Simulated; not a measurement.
# GdCl₃: magnetic order against temperature

GdCl₃ (space group P6₃/m, No. 176), a = 7.363 Å and c = 4.105 Å. Classical Heisenberg spins (720 of them), simulated by Monte Carlo with exchange couplings computed with LDA with a Hubbard term (U − J = 6.0 eV on Gd, a chosen value on which the result depends).

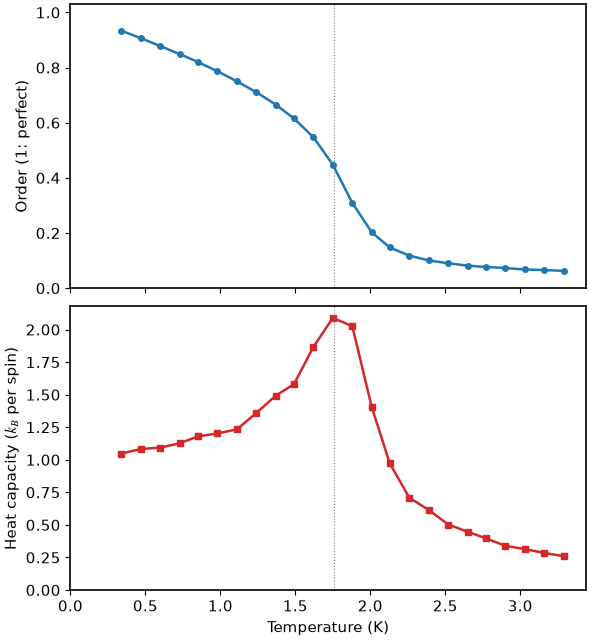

The heat capacity peaks near 1.8 K, where the ferromagnetic order breaks down; the grid of temperatures makes this uncertain by some 0.1 K. Mean-field theory with the same couplings puts the transition at 2.9 K, about 60 % higher, because it leaves out the fluctuations of neighbouring spins. Couplings and temperature belong to the order that was computed; the real material may order differently. Above the peak a little order remains because the simulated piece of crystal is finite, and the scatter of the points is statistical. Towards low temperature the heat capacity tends to one k_B per spin, not to zero: the spins are classical vectors.

The run (SCF, exchange couplings and bands, from a saved state, LDA+U, spin-polarised, GdCl3, 8 atoms, k-mesh 6×6×8, cutoff 420 eV) took 11 min on 4 threads of Arm Neoverse V1, shared host. The earlier runs whose files it reads are not counted.
